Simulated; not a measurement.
# Neighbours in LaAs, shell by shell

LaAs (space group Fm3̄m, No. 225), with a = 6.110 Å. This is the relaxed structure, by PBEsol.

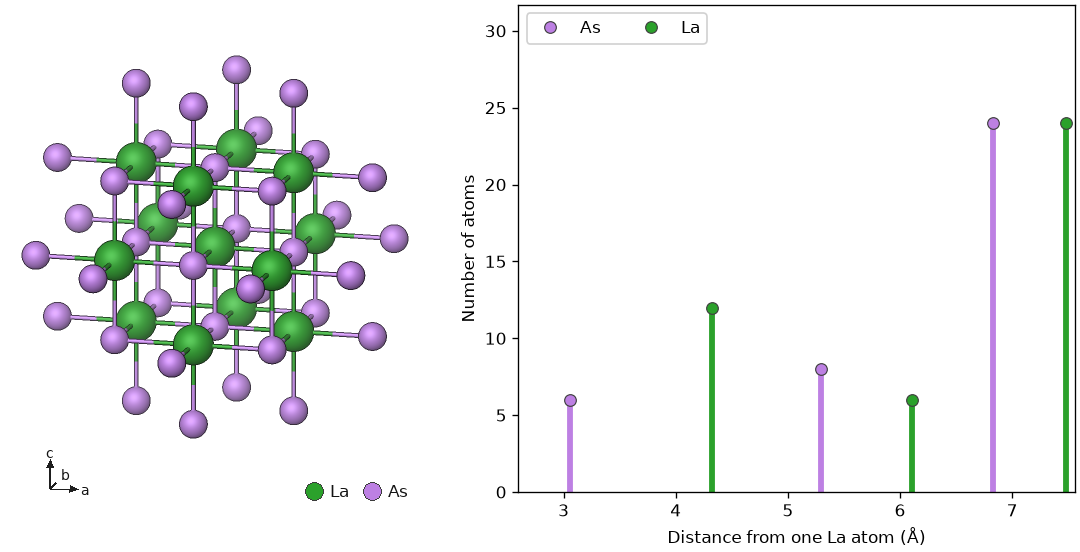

Counting outward from one La, the atoms come in shells: 6 As at 3.06 Å, 12 La at 4.32 Å, 8 As at 5.29 Å and 6 La at 6.11 Å. These are the distances at which a pair distribution function of the crystal peaks. The nearest other La atoms lie 4.32 Å away, 1.41 times as far as the first shell.

| distance (Å) | element | atoms |
| --- | --- | --- |
| 3.055 | As | 6 |
| 4.321 | La | 12 |
| 5.292 | As | 8 |
| 6.110 | La | 6 |
| 6.832 | As | 24 |
| 7.484 | La | 24 |

The run (cell relaxation, PBEsol, LaAs, 2 atoms, k-mesh 12×12×12, cutoff 420 eV) took 5.2 s on 4 threads of Arm Neoverse V1, shared host.
